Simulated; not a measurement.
# Sc₃InB: phonons at three volumes

Sc₃InB, cubic, space group Pm3̄m (No. 221), with a = 4.636 Å. Phonons computed with PBEsol in the unnamed code at this volume V and at 0.97 and 1.03 V.

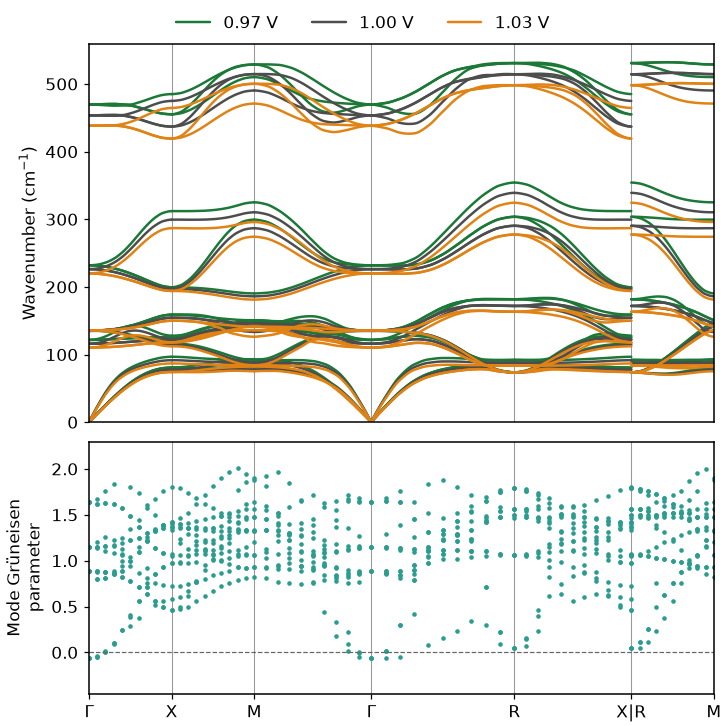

From 97 to 103 % of the volume the highest frequency goes from 532 cm⁻¹ to 501 cm⁻¹. Not every branch softens on expansion: branch 7 at Γ hardens. The lower panel gives the mode Grüneisen parameters, −d ln ω / d ln V, one dot for each branch and wavevector. Their median on this path is 1.19.

Wall times in the study that this comes from, which may hold more runs than are used here (unnamed code, PBEsol, Sc3InB, 5 atoms, cutoff 420 eV), all on 4 threads of Arm Neoverse V2, shared host:

| run | k-mesh | q-mesh | runs | wall time |
| --- | --- | --- | --- | --- |
| SCF | 4×4×4 | – | 1 | 1.2 s |
| cell relaxation | 8×8×8 | – | 2 | 5.4 to 7.4 s each |
| DFPT phonons | 8×8×8 | – | 1 | 43 s |
| DFPT phonons | 8×8×8 | 4×4×4 | 3 | 17 to 18 min each |
| SCF | 8×8×8 | – | 2 | 1.5 to 2.1 s each |
